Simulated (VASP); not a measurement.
# Electron bands of Ir₂P

Ir₂P (space group Fm3̄m, No. 225), with a = 5.550 Å. The plot shows bands computed with r²SCAN in VASP (8 × 8 × 8 k-points). Zero is the Fermi level.

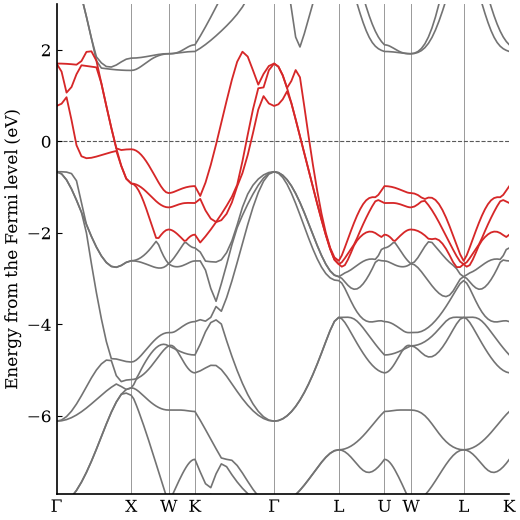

There is no gap: three bands pass through the Fermi level on the path. The lowest of them runs from −2.75 eV between L and W (about 13 % of the way from L) to 1.09 eV between Γ and L (about 20 % of the way from Γ). Another, higher up, runs from −2.68 eV at L to 1.70 eV at Γ. Spin–orbit coupling is left out; with Ir in the crystal it would split and shift some of these bands, gaps included.

Cost of the run (VASP, SCF and bands, r2SCAN+rVV10, PIr2, 3 atoms, k-mesh 8×8×8, cutoff 400 eV): 4.8 min of wall time on 2 MPI ranks of Intel Xeon Platinum 8175M at 2.50GHz (Skylake/Cascade Lake), shared host.
